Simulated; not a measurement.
# ZrB: bonding charge in real space

For ZrB at its listed geometry, this session asks how the density differs from that of free atoms, which states sit where, how the functional moves the density, where an added electron goes and how expansion changes the bonding charge.

Computed with an electronic-structure code (DFT PBE, scalar-relativistic, plane waves, PAW, unless a step's input says otherwise).

## Step 1: The structure to begin with

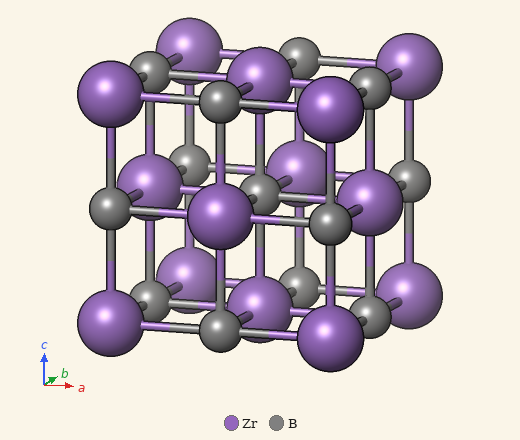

The starting structure, seen slightly off an axis (zirconium purple, boron grey). Atoms on the faces are drawn again on the opposite ones. The cell drawn here is the conventional one.

Structure file:

```
Zr B
1.0
     0.00000    2.32500    2.32500
     2.32500    0.00000    2.32500
     2.32500    2.32500    0.00000
Zr B
1 1
Direct
  0.00000 0.00000 0.00000
  0.50000 0.50000 0.50000
```

The structure comes from the Crystallography Open Database.

## Step 2: The base run

input.yaml

```yaml
crystal:
  lattice:
    - [0.0, 2.325, 2.325]
    - [2.325, 0.0, 2.325]
    - [2.325, 2.325, 0.0]
  atoms:
    - { symbol: Zr, position: [0.0, 0.0, 0.0] }
    - { symbol: B, position: [0.5, 0.5, 0.5] }
basis:
  ecutwfc: 420
  fft_grid_basis: typed
kpoints:
  mp_grid: { grid: [12, 12, 12] }
hamiltonian:
  xc: pbe
  pseudopotentials: { kind: paw }
scf:
  occupations: { method: gaussian, width: 0.05 }
output:
  forces: true
  stress: true
  eigenvalues: true
  bader: true
  write_density: true
  volumetric_format: npy
  elf: true
```

On the command line:

```sh
dft run input.yaml --threads 1 --pin off --max-ram 2560MiB --backend cpu --events-out ev --progress --plain --runs-dir out
```

The program printed:

```text
Warning: RAYON_NUM_THREADS=1 ignored (pool sized by the plan → 1); use --threads N
Engine: dft, aarch64-unknown-linux-gnu
Pseudopotentials: kind: paw
Pseudopotential: Zr, paw, valence charge 12, recommended cutoff 420 eV (normal), Zr.paw
Pseudopotential: B, paw, valence charge 3, recommended cutoff 420 eV (normal), B.paw
Functional definition: PBE
  parameter kappa = 0.804
  parameter beta = 0.06672455060314922
  exchange = pbe_x(kappa = kappa, mu = beta*pi^2/3)
  correlation = pbe_c(beta = beta)
Crystal: 2 atoms, lattice volume = 25.136 Å³
Basis set: ecut = 420 eV, 531 PW (Γ), exchange–correlation on 48×48×48 points (8 copies of the dense FFT grid, shifted against one another)
Bands: 12, of which v1, the nominal top of the filled ones, is band 8 counted from 1 (7 counted from 0)
Symmetry: 48 space group operations
Space group: Fm-3m (ITA 225), of the structure as read, at distance tolerance 2.9e-5 Å
k-points: 72 of 1728
Non-local potential: Zr, projectors of the file, l = 0: 3, l = 1: 2, l = 2: 2, l = 3: 2
Non-local potential: B, projectors of the file, l = 0: 2, l = 1: 2, l = 2: 1
PAW form: soft (Blöchl's): semilocal exchange-correlation on the pseudo side does not see the compensation charge
PAW one-centre angular grid: Zr, 590 points (default); XC on 64 Gauss nodes
PAW one-centre angular grid: B, 110 points (default); XC on 64 Gauss nodes
Initial density: superposition of atomic densities (neutral atoms: chi_scale 0, normalization atom), corrected by the library's trained network
Initial wavefunctions: pseudopotential atomic-orbital guess
Functional: x = pbe(κ = 0.804, μ = 0.2195149727645171), c = pbe(β = 0.06672455060314922)
SCF iter   1: F=—  HF=-4340.121699 eV  |F-HF|=—  |Δ(HF+E_count)|=         —  Δρ=3.04e-3  dr2=2.21e-3  ethr=1.77e-3  ⟨swp⟩=5.1  Hψ=4350  notcnv=0
preconditioner: auto → none  [insulator: Δε(μ)=0.062 eV  Ē_g=18.327 eV  σ=0.050 eV  W_gap=0.55  n_scr=8 (ndim 8)  ℏωp=26.7 eV  f_vac=0.000  D(μ)=1.27/eV (n_scr^D=14)  ε∞_Penn≈3.1]
SCF iter   2: F=—  HF=-4340.121237 eV  |F-HF|=—  |Δ(HF+E_count)|=   4.62e-4  Δρ=1.47e-3  dr2=3.55e-4  ethr=1.47e-5  ⟨swp⟩=2.7  Hψ=1905  notcnv=0
SCF iter   3: F=—  HF=-4340.121230 eV  |F-HF|=—  |Δ(HF+E_count)|=   7.47e-6  Δρ=3.74e-4  dr2=4.31e-5  ethr=2.37e-6  ⟨swp⟩=2.2  Hψ=1027  notcnv=0
SCF iter   4: F=—  HF=-4340.121220 eV  |F-HF|=—  |Δ(HF+E_count)|=   9.65e-6  Δρ=8.90e-5  dr2=1.96e-6  ethr=2.87e-7  ⟨swp⟩=2.2  Hψ=1113  notcnv=0
iter 5 did not close the SCF: its close was put off for the readings that it lacked (scf_convergence_deferred on its scf_iter line)
SCF iter   5: F=-4340.121220 eV  HF=-4340.121220 eV  |F-HF|=1.97e-8  |Δ(HF+E_count)|=   1.55e-7  Δρ=2.31e-5  dr2=4.50e-8  ethr=1.30e-8  ⟨swp⟩=2.0  Hψ=1054  notcnv=0
SCF iter   6: F=-4340.121220 eV  HF=-4340.121220 eV  |F-HF|=4.95e-10  |Δ(HF+E_count)|=   3.10e-8  Δρ=1.63e-6  dr2=6.21e-10  ethr=3.00e-10  ⟨swp⟩=4.0  Hψ=3336  notcnv=0
SCF 1 converged in 6 iterations: F = -4340.121220 eV  dr2 = 6.21e-10
SCF converged after 6 iterations
Free energy (F): -4340.121220 eV
Harris-Foulkes:  -4340.121220 eV  (|F-HF|=4.95e-10)
Internal energy: -4340.119633 eV  (E = F + TS)
E sigma→0 (E₀):  -4340.120427 eV
Entropy (-TS):   -0.001587 eV (-0.793 meV/atom)
Fermi energy:    14.562142 eV
--- Per-component energies (eV) ---
  E_band       = -41.917785
  E_kinetic    = 388.712874
  E_local      = -561.365063  (includes V_loc(G=0)·N_el)
  E_nonlocal   = 92.624262
  E_hartree    = 177.344482
  E_xc         = -196.907332
  E_vxc        = -233.231810  (∫ρ·V_xc dr)
  E_paw        = -3032.902351  (= ΣΔE_a)
  E_vpaw       = -83.347641  (= ΣTr[D̂ρ^β])
  E_aug_tail   = 0.000018  (compensation charges beyond the density's cutoff)
  E_ewald      = -1207.626524
  E_smearing   = -0.001587  (= −TS)
  E_closure    = 0.000000  (closes the sum)
  Σ components = -4340.121220   (vs F -4340.121220, Δ=0.00e0)
--- Forces (eV/Å), atoms counted from 1 ---
  atom   1  Zr    -0.00000000     0.00000000     0.00000000
  atom   2  B      0.00000000    -0.00000000     0.00000000
  max |Σ_I F_I| component: 5.26e-31 eV/Å
--- Stress (GPa, compression-positive) ---
       34.957918       0.000000      -0.000000
       -0.000000      34.957918       0.000000
       -0.000000      -0.000000      34.957918
  P = ⅓ Tr σ = 34.9579 GPa (349.579 kbar)
--- Band table (eV; the first three rows and the last of 72) ---
  k-point 0: bands = ["-32.2067", "-9.9533", "-9.9533", "-9.9533", "6.2352", "16.4822", "16.4822", "16.4822", "18.2597", "18.2597", "18.3807", "18.3807"]
  k-point 1: bands = ["-32.1987", "-10.0224", "-9.9596", "-9.9596", "6.4257", "15.9141", "16.3281", "16.3281", "17.2035", "17.2035", "18.6680", "19.9653"]
  k-point 2: bands = ["-32.1768", "-10.2070", "-9.9769", "-9.9769", "6.9636", "14.8265", "15.3710", "15.3710", "17.4154", "17.4154", "19.0723", "21.8038"]
  k-point 71: bands = ["-32.0453", "-10.5540", "-10.5540", "-10.2969", "9.0623", "13.5910", "13.5910", "13.5945", "19.7605", "19.7605", "21.5042", "22.9120"]
--- Bader charges: 2 sites ---
  site symbol  charge [e]  shift [e]
     0     Zr      1.4667     0.0014
     1      B     -1.4667     0.0014
  estimated error of the sums over rays = 7.8e-4 e
```

Run time: 20 s. Hardware: 1 thread of Arm Neoverse N1, shared host; peak memory 0.3 GiB.

## Step 3: The fields of the base run

The maps below are laid out on this run's own conventional cell (a, b, c = 4.650, 4.650, 4.650 Å).

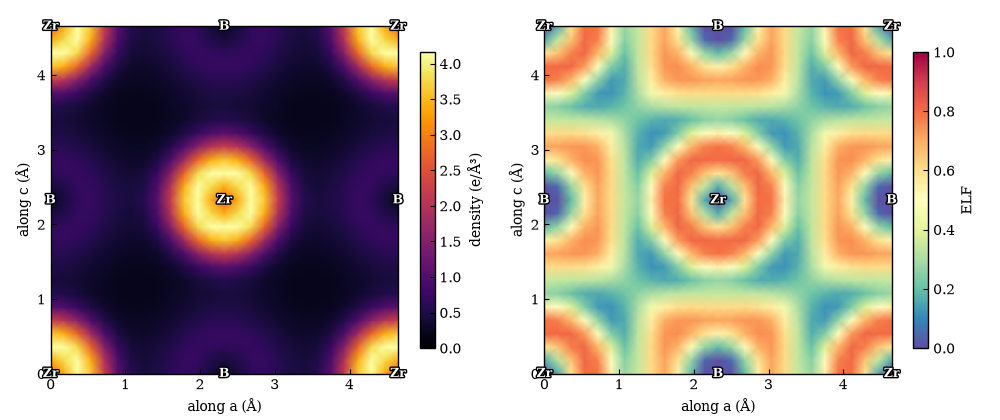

Density (left) and ELF (right) in a lattice plane of the grid's cell (edges 4.65 and 4.65 Å, at 0.000 of the third edge), which holds Zr and B. Only atoms in the plane are labelled. Both are smooth fields of the valence electrons: close to the nuclei they are not physical.

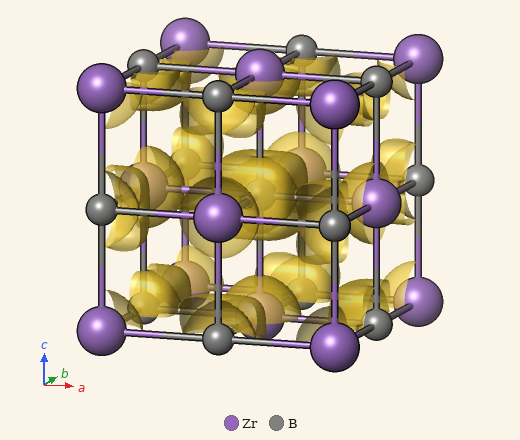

Surface of ELF = 0.71, drawn in one cell.

The highest ELF values outside the cores: 0.77 beside B, off the lines to its neighbours, 0.8 Å from B.

The reference for the deformation density is the superposition of neutral spherical atoms (taken from a run stopped after its first cycle, not shown).

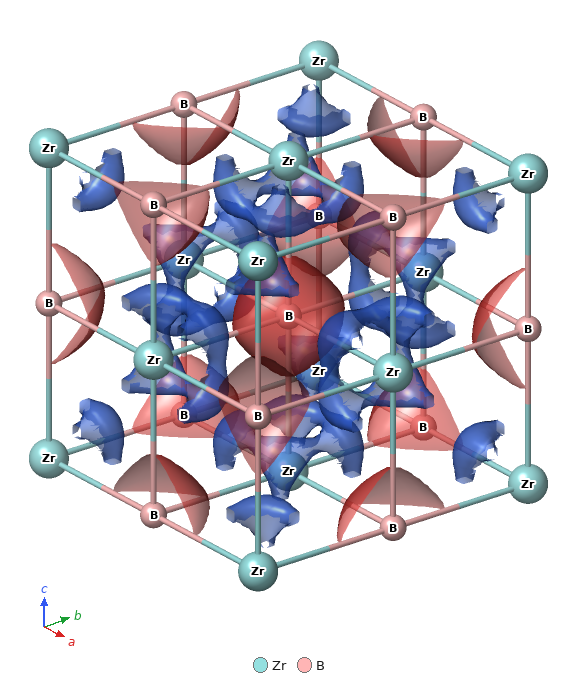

Density of the crystal less the sum of free-atom densities: red surfaces at +0.06 and blue ones at −0.06 e/Å³, in the conventional cell seen at an oblique angle (the regions close to the nuclei are left out).

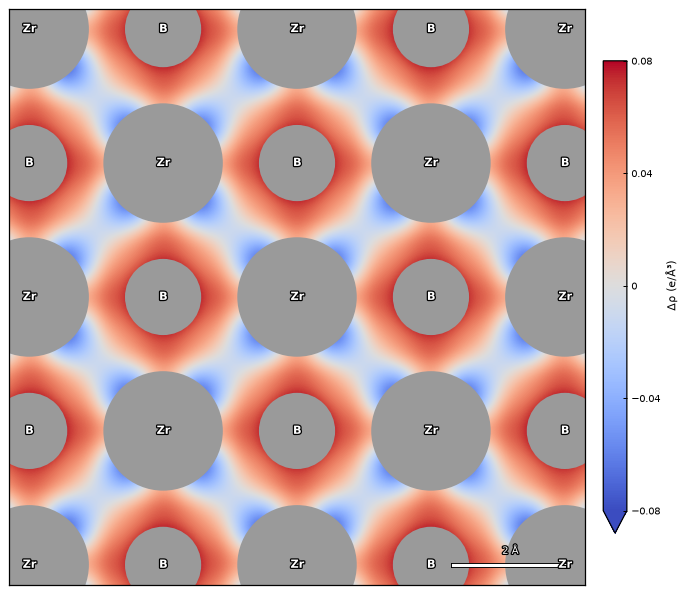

Also shown: a map on the (001) plane of the conventional cell, with grey discs over the atomic cores.

> What does the deformation density say about the bonding?

B–Zr (2.33 Å): Δρ is +0.04 e/Å³ at the midpoint. Outside the cores the largest gain is 0.07 e/Å³, at the edge of the B core regions, and the largest loss 0.07 e/Å³, at the edge of the Zr core regions. In all about 0.19 e an atom is rearranged against the free atoms. Bader charges: Zr +1.47 and B −1.47 e.

> Does the calculation give a gap?

It is metallic at this level of theory.

## Step 4: Energy-resolved densities and projections

The windows are set from the levels of the base run, in eV from its Fermi level.

Edit input.yaml of step 2 so:

```diff
@@ -18,9 +18,28 @@
   occupations: { method: gaussian, width: 0.05 }
+  n_extra_bands: 6
 output:
   forces: true
-  stress: true
+  stress: false
   eigenvalues: true
-  bader: true
-  write_density: true
+  bader: false
+  write_density: false
   volumetric_format: npy
-  elf: true
+  band_densities:
+    - { e_range: [-0.25, 0.25] }
+    - { e_range: [-1.2, 0.0] }
+    - { e_range: [0.0, 1.2] }
+    - { e_range: [-3.66, -2.42] }
+    - { e_range: [-2.42, -1.21] }
+    - { e_range: [-8.36, -4.16] }
+    - { e_range: [-25.5, -24.49] }
+  dos:
+    e_range: [-30, 8]
+    de: 0.02
+    method: { smearing: { sigma: 0.03, scheme: gaussian } }
+    projected: { site_lists: { B: [B], Zr: [Zr] } }
+checkpoint:
+  read: start.run
+  write: ck
+  compress: false
+  write_wavefunctions: false
+  write_every: 100000
```

On the command line:

```sh
dft run input.yaml --threads 1 --pin off --max-ram 2560MiB --backend cpu --events-out ev --progress --plain --runs-dir out
```

The program printed:

```text
Warning: RAYON_NUM_THREADS=1 ignored (pool sized by the plan → 1); use --threads N
scf.n_extra_bands = 6 over 8 filled bands (N_el = 15.0): the run solves 14 bands
[... 9 set-up lines as earlier in the session ...]
Crystal: 2 atoms, lattice volume = 25.136 Å³
Basis set: ecut = 420 eV, 531 PW (Γ), exchange–correlation on 48×48×48 points (8 copies of the dense FFT grid, shifted against one another)
Bands: 14, of which v1, the nominal top of the filled ones, is band 8 counted from 1 (7 counted from 0)
[... 2 set-up lines as earlier in the session ...]
k-points: 72 of 1728
[... 5 set-up lines as earlier in the session ...]
Initial density: read from a saved state, or passed on in memory by an earlier SCF of this step, an earlier step, the calling program or the single point that the run made first
Stability of the state it starts from, as read at its close in the unpolarized treatment: not read negative (Ritz values of 1 − χ₀K, real part plus size of imaginary part, from 0.94 to 1.3, by its mixing steps under the symmetry group of the SCF that read it)
[... 2 set-up lines as earlier in the session ...]
iter 1 solved again at ethr=5.85e-8 eV; its pass at ethr=3.10e-3 eV (dr2=8.78e-6 eV) is discarded
SCF iter   1: F=—  HF=-4340.121220 eV  |F-HF|=—  |Δ(HF+E_count)|=         —  Δρ=1.16e-6  dr2=3.47e-10  ethr=5.85e-8  ⟨swp⟩=3.1  Hψ=7652  notcnv=0
eigensolver tolerance schedule: the retry pair's looser diagonalisation over-reported the residual by 25288.78 of it (diagonalisation noise at 0.91 of the residual, at the tolerance the schedule requests for it); recorded, not acted on — ethr = c·dr2/N_el stays at c = 1.0e-1
preconditioner: auto → none  [insulator: Δε(μ)=0.063 eV  Ē_g=20.378 eV  σ=0.050 eV  W_gap=0.55  n_scr=8 (ndim 8)  ℏωp=26.7 eV  f_vac=0.000  D(μ)=1.27/eV (n_scr^D=14)  ε∞_Penn≈2.7]
SCF iter   2: F=-4340.121220 eV  HF=-4340.121220 eV  |F-HF|=1.29e-10  |Δ(HF+E_count)|=   1.33e-8  Δρ=8.90e-7  dr2=1.61e-10  ethr=2.32e-12  ⟨swp⟩=5.5  Hψ=3637  notcnv=0
SCF 1 converged in 2 iterations: F = -4340.121220 eV  dr2 = 1.61e-10
SCF converged after 2 iterations
Free energy (F): -4340.121220 eV
Harris-Foulkes:  -4340.121220 eV  (|F-HF|=1.29e-10)
Internal energy: -4340.119633 eV  (E = F + TS)
E sigma→0 (E₀):  -4340.120427 eV
Entropy (-TS):   -0.001587 eV (-0.793 meV/atom)
Fermi energy:    14.562140 eV
--- Per-component energies (eV) ---
  E_band       = -41.917945
  E_kinetic    = 388.712976
  E_local      = -561.365312  (includes V_loc(G=0)·N_el)
  E_nonlocal   = 92.624312
  E_hartree    = 177.344628
  E_xc         = -196.907349
  E_vxc        = -233.231829  (∫ρ·V_xc dr)
  E_paw        = -3032.902385  (= ΣΔE_a)
  E_vpaw       = -83.347666  (= ΣTr[D̂ρ^β])
  E_aug_tail   = 0.000018  (compensation charges beyond the density's cutoff)
  E_ewald      = -1207.626524
  E_smearing   = -0.001587  (= −TS)
  E_closure    = 0.000000  (closes the sum)
  Σ components = -4340.121220   (vs F -4340.121220, Δ=0.00e0)
--- Forces (eV/Å), atoms counted from 1 ---
  atom   1  Zr    -0.00000000     0.00000000    -0.00000000
  atom   2  B      0.00000000    -0.00000000     0.00000000
  max |Σ_I F_I| component: 4.08e-30 eV/Å
--- Band table (eV; the first three rows and the last of 72) ---
  k-point 0: bands = ["-32.2067", "-9.9533", "-9.9533", "-9.9533", "6.2352", "16.4822", "16.4822", "16.4822", "18.2597", "18.2597", "18.3807", "18.3807", "18.3807", "25.6866"]
  k-point 1: bands = ["-32.1987", "-10.0224", "-9.9596", "-9.9596", "6.4257", "15.9141", "16.3281", "16.3281", "17.2034", "17.2034", "18.6680", "19.9653", "19.9653", "26.1519"]
  k-point 2: bands = ["-32.1769", "-10.2070", "-9.9770", "-9.9770", "6.9636", "14.8265", "15.3710", "15.3710", "17.4154", "17.4154", "19.0723", "21.8038", "21.8038", "27.3255"]
  k-point 71: bands = ["-32.0453", "-10.5540", "-10.5540", "-10.2969", "9.0623", "13.5910", "13.5910", "13.5945", "19.7605", "19.7605", "21.5042", "22.9119", "24.6793", "30.1311"]
--- Band densities, each state counted as filled ---
  window                                       electrons  max residual (eV)  cut levels
  e_range: [-0.25, 0.25]                        0.456019             4.0e-4           0
  e_range: [-1.2, 0]                            3.199074             2.3e-6           0
  e_range: [0, 1.2]                             0.736111             4.0e-4           0
  e_range: [-3.66, -2.42]                       0.611111             1.5e-6           0
  e_range: [-2.42, -1.21]                       1.217593             2.3e-6           0
  e_range: [-8.36, -4.16]                       2.000000             2.3e-6           0
  e_range: [-25.5, -24.49]                      6.000000             1.5e-6           0
```

It took 3.1 s on 1 thread of Arm Neoverse N1, shared host; peak memory 0.29 GiB.

| window (eV from the Fermi level) | what it holds | electrons a cell | main Löwdin character |
| --- | --- | --- | --- |
| −25.5 to −24.5 eV | a separate group of bands (semicore or deep states) | 6.00 | Zr 4p (95 %) |
| −8.4 to −4.2 eV | a separate group of bands | 2.00 | B 2s (40 %), Zr 4d (30 %) and Zr 5s (15 %) |
| −3.7 to −2.4 eV | the lower third of the occupied valence band | 0.61 | Zr 4d (40 %), B 2p (35 %) and B 2s (10 %) |
| −2.4 to −1.2 eV | the middle third of the occupied valence band | 1.22 | Zr 4d (45 %) and B 2p (40 %) |
| −1.2 to 0.0 eV | the filled states just under the Fermi level | 3.20 | Zr 4d (50 %) and B 2p (45 %) |
| −0.25 to +0.25 eV | the states at the Fermi level | 0.46 | Zr 4d (55 %) and B 2p (40 %) |
| 0.0 to +1.2 eV | the empty states just over the Fermi level | 0.74 | Zr 4d (55 %) and B 2p (45 %) |

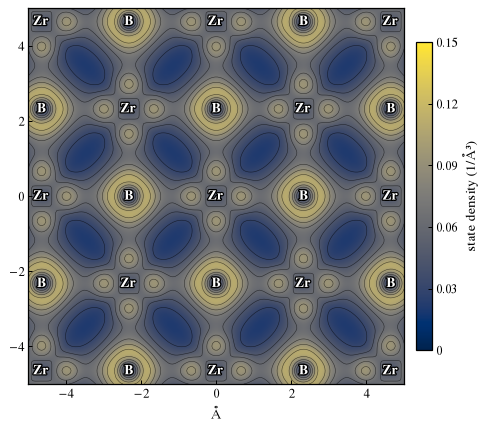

Density of the Kohn–Sham states from −0.25 to +0.25 eV about the Fermi level (the states at the Fermi level), scaled to one electron a cell: a map on the (001) plane of the conventional cell.

> Describe these states.

Projected on a minimal set of atomic orbitals (Löwdin), they are Zr 4d (55 %) and B 2p (40 %).
In space (atomic cells sized by Bader volumes) the density divides as B about 60 % and Zr about 40 %.

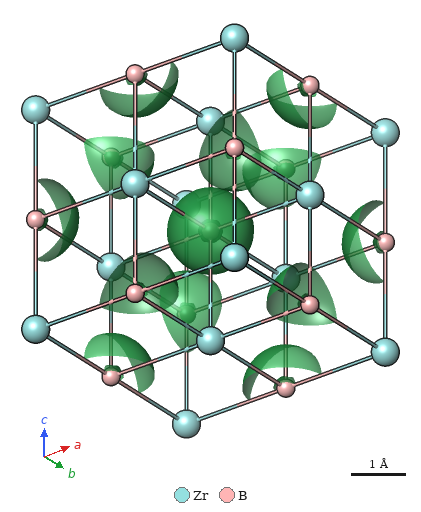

Density of the Kohn–Sham states from −8.4 to −4.2 eV about the Fermi level (a separate group of bands), scaled to one electron a cell: green surface at 0.1 1/Å³, in the conventional cell seen at an oblique angle.

> Describe these states.

Projected on a minimal set of atomic orbitals (Löwdin), they are B 2s (40 %), Zr 4d (30 %) and Zr 5s (15 %).
In space (atomic cells sized by Bader volumes) the density divides as B about 70 % and Zr about 30 %.
The group holds 2 electrons' worth of states (spin counted) in the cell of the calculation (2 atoms).

(Continued in part 2 of 2.)
